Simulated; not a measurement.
# GaP: single-point calculation

GaP (P6₃mc, 4 atoms in the cell), computed with DFT PBE, scalar-relativistic, plane waves, PAW; levels and slopes on a dense k mesh at the converged density, no spin polarisation.

The structure derives from a Materials Project entry.

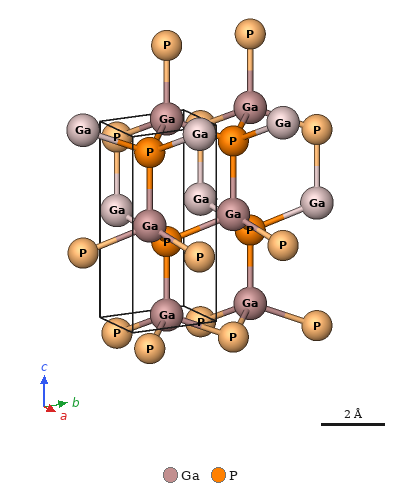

Figure 1. The input geometry (ball-and-stick view of the cell of the calculation, repeated 1 × 2 × 1, seen slightly off an axis; neighbours outside the cell are drawn fainter).

**Key numbers**

- outcome: converged
- space group (tolerance 0.01 Å): P6₃mc (186)
- electrons treated: 36
- free energy: −9079.0632 eV
- Fermi energy: 7.871 eV
- gap on the k-point mesh: 1.37 eV
- pressure: 2.50 GPa
- largest force (length of the vector): 0.002 eV/Å
- hardware: 1 thread of Arm Neoverse V2, 24 GiB of memory available, shared host
- wall time: 1.9 min
- peak memory: 0.91 GiB

**Input file**
```yaml
crystal:
  lattice:
    - [3.84171888, 0.0, 0.0]
    - [-1.92085944, 3.32702615, 0.0]
    - [0.0, 0.0, 6.33293273]
  atoms:
    - { symbol: Ga, position: [0.66666667, 0.33333333, 0.50005449] }
    - { symbol: Ga, position: [0.33333333, 0.66666667, 5.449e-05] }
    - { symbol: P, position: [0.66666667, 0.33333333, 0.87394551] }
    - { symbol: P, position: [0.33333333, 0.66666667, 0.37394551] }
basis:
  ecutwfc: 420
kpoints:
  mp_grid: { grid: [12, 12, 6] }
hamiltonian:
  xc: pbe
scf:
  occupations: { method: gaussian, width: 0.05 }
output:
  forces: true
  eigenvalues: true
  eigenstates:
    nscf_kmesh: { grid: [30, 30, 16] }
    top_band: c6
    de_dk: true
    localisation: true
  stress: true
checkpoint:
  write: ck
  compress: false
  write_wavefunctions: false
  write_every: 100000
```

Launched with:
```bash
dft run input.yaml --threads 1 --pin off --max-ram 3072MiB --backend cpu --events-out ev --progress --plain --runs-dir out
```

**The program's output**
```
Engine: dft, aarch64-unknown-linux-gnu
Pseudopotentials: kind: paw
Pseudopotential: Ga, paw, valence charge 13, recommended cutoff 420 eV (normal), Ga.paw
Pseudopotential: P, paw, valence charge 5, recommended cutoff 420 eV (normal), P.paw
Functional definition: PBE
  parameter kappa = 0.804
  parameter beta = 0.06672455060314922
  exchange = pbe_x(kappa = kappa, mu = beta*pi^2/3)
  correlation = pbe_c(beta = beta)
Crystal: 4 atoms, lattice volume = 80.944 Å³
Basis set: ecut = 420 eV, 1581 PW (Γ), exchange–correlation on 54×54×90 points (8 copies of the dense FFT grid, shifted against one another)
Bands: 22, of which v1, the nominal top of the filled ones, is band 18 counted from 1 (17 counted from 0)
Symmetry: 12 space group operations
Space group: P63mc (ITA 186), of the structure as read, at distance tolerance 4.3e-5 Å
k-points: 76 of 864 (time reversal used)
Non-local potential: Ga, projectors of the file, l = 0: 2, l = 1: 2, l = 2: 3, l = 3: 1
Non-local potential: P, projectors of the file, l = 0: 2, l = 1: 2, l = 2: 2
PAW form: soft (Blöchl's): semilocal exchange-correlation on the pseudo side does not see the compensation charge
PAW one-centre angular grid: Ga, 590 points (default); XC on 64 Gauss nodes
PAW one-centre angular grid: P, 110 points (default); XC on 64 Gauss nodes
Initial density: superposition of atomic densities (neutral atoms: chi_scale 0, normalization atom), corrected by the library's trained network
Initial wavefunctions: pseudopotential atomic-orbital guess
Functional: x = pbe(κ = 0.804, μ = 0.2195149727645171), c = pbe(β = 0.06672455060314922)
SCF iter   1: F=—  HF=-9079.066605 eV  |F-HF|=—  |Δ(HF+E_count)|=         —  Δρ=1.45e-3  dr2=2.52e-3  ethr=1.77e-3  ⟨swp⟩=6.2  Hψ=8418  notcnv=0
preconditioner: auto → Resta (q_TF=auto, 2.384 Å⁻¹)  ε∞=4.2  [insulator: Δε(μ)=1.358 eV  Ē_g=13.916 eV  σ=0.050 eV  W_gap=1.00  n_scr=22 (ndim 8)  ℏωp=24.8 eV  f_vac=0.022  D(μ)=0.00/eV (n_scr^D=0)  ε∞_Penn≈4.2]
SCF iter   2: F=—  HF=-9079.063238 eV  |F-HF|=—  |Δ(HF+E_count)|=   3.37e-3  Δρ=9.59e-4  dr2=5.69e-4  ethr=7.01e-6  ⟨swp⟩=2.7  Hψ=3846  notcnv=0
SCF iter   3: F=—  HF=-9079.063097 eV  |F-HF|=—  |Δ(HF+E_count)|=   1.40e-4  Δρ=3.77e-4  dr2=1.59e-4  ethr=1.58e-6  ⟨swp⟩=2.0  Hψ=2465  notcnv=0
SCF iter   4: F=—  HF=-9079.063149 eV  |F-HF|=—  |Δ(HF+E_count)|=   5.13e-5  Δρ=1.91e-4  dr2=4.59e-5  ethr=4.43e-7  ⟨swp⟩=2.1  Hψ=1992  notcnv=0
SCF iter   5: F=—  HF=-9079.063175 eV  |F-HF|=—  |Δ(HF+E_count)|=   2.61e-5  Δρ=7.65e-5  dr2=5.06e-6  ethr=1.28e-7  ⟨swp⟩=2.0  Hψ=2297  notcnv=0
SCF iter   6: F=—  HF=-9079.063178 eV  |F-HF|=—  |Δ(HF+E_count)|=   3.66e-6  Δρ=8.46e-6  dr2=1.00e-7  ethr=1.41e-8  ⟨swp⟩=3.0  Hψ=3378  notcnv=0
SCF iter   7: F=—  HF=-9079.063178 eV  |F-HF|=—  |Δ(HF+E_count)|=   4.05e-8  Δρ=1.56e-6  dr2=2.21e-9  ethr=2.78e-10  ⟨swp⟩=3.0  Hψ=3524  notcnv=0
SCF iter   8: F=—  HF=-9079.063178 eV  |F-HF|=—  |Δ(HF+E_count)|=   5.62e-9  Δρ=4.56e-7  dr2=1.93e-10  ethr=6.14e-12  ⟨swp⟩=2.2  Hψ=2595  notcnv=0
SCF iter   9: F=-9079.063178 eV  HF=-9079.063178 eV  |F-HF|=7.28e-12  |Δ(HF+E_count)|=  3.77e-10  Δρ=7.13e-8  dr2=4.07e-12  ethr=1.00e-12  ⟨swp⟩=6.6  Hψ=10180  notcnv=0
SCF 1 converged in 9 iterations: F = -9079.063178 eV  dr2 = 4.07e-12
  greatest PAW one-centre occupation: 0.994 electrons in one spin orbital (limit 2), on the Ga atom at site 0 (counted from 0), in its partial waves of l = 2
NSCF: frozen V_eff on 819 k-points
SCF converged after 9 iterations
Free energy (F): -9079.063178 eV
Harris-Foulkes:  -9079.063178 eV  (|F-HF|=7.28e-12)
Internal energy: -9079.063178 eV  (E = F + TS)
E sigma→0 (E₀):  -9079.063178 eV
Fermi energy:    7.871273 eV
--- Per-component energies (eV) ---
  E_band       = -116.473917
  E_kinetic    = 372.666624
  E_local      = -4405.604493  (includes V_loc(G=0)·N_el)
  E_nonlocal   = 917.743891
  E_hartree    = 2037.457971
  E_xc         = -261.561767
  E_vxc        = -238.069844  (∫ρ·V_xc dr)
  E_paw        = -5116.828839  (= ΣΔE_a)
  E_vpaw       = -838.125762  (= ΣTr[D̂ρ^β])
  E_aug_tail   = -0.000207  (compensation charges beyond the density's cutoff)
  E_ewald      = -2622.936359
  E_smearing   = -0.000000  (= −TS)
  E_closure    = -0.000000  (closes the sum)
  Σ components = -9079.063178   (vs F -9079.063178, Δ=0.00e0)
--- Forces (eV/Å), atoms counted from 1 ---
  atom   1  Ga    -0.00000000     0.00000000     0.00217877
  atom   2  Ga     0.00000000    -0.00000000     0.00217877
  atom   3  P     -0.00000000     0.00000000    -0.00217863
  atom   4  P      0.00000000    -0.00000000    -0.00217863
  max |Σ_I F_I| component: 2.70e-7 eV/Å
--- Stress (GPa, compression-positive) ---
        2.497933       0.000000       0.000000
        0.000000       2.497933      -0.000000
        0.000000      -0.000000       2.508070
  P = ⅓ Tr σ = 2.5013 GPa (25.013 kbar)
--- Band table (eV; the first three rows and the last of 76) ---
  k-point 0: bands = ["-7.5305", "-7.4473", "-7.4428", "-7.4428", "-7.4283", "-7.4283", "-7.3575", "-7.3575", "-7.3372", "-7.3372", "-5.4176", "-3.3641", "0.4359", "5.9441", "5.9441", "7.0039", "7.1865", "7.1865", "8.5547", "9.0295", "10.8356", "10.8356"]
  k-point 1: bands = ["-7.5253", "-7.4534", "-7.4420", "-7.4420", "-7.4295", "-7.4295", "-7.3559", "-7.3559", "-7.3383", "-7.3383", "-5.3280", "-3.6074", "0.8442", "6.0102", "6.0102", "6.1073", "7.0778", "7.0778", "8.6447", "9.6903", "10.9318", "10.9318"]
  k-point 2: bands = ["-7.5109", "-7.4695", "-7.4399", "-7.4399", "-7.4326", "-7.4326", "-7.3517", "-7.3517", "-7.3416", "-7.3416", "-5.0649", "-4.1232", "1.8488", "4.6357", "6.1998", "6.1998", "6.8072", "6.8072", "8.9103", "9.7928", "11.2005", "11.2005"]
  k-point 75: bands = ["-7.5420", "-7.5420", "-7.4079", "-7.4079", "-7.4041", "-7.4041", "-7.3514", "-7.3514", "-7.3494", "-7.3494", "-2.6256", "-2.6256", "0.4911", "0.4911", "3.2252", "3.2252", "5.4413", "5.4413", "9.6614", "9.6614", "11.9984", "11.9984"]
--- Fermi surface from the table of eigenstates not read: on its mesh, or on one of the eight of every second point, the electrons fill whole bands (an insulator's do; a metal wants a denser output.eigenstates.nscf_kmesh) ---
```
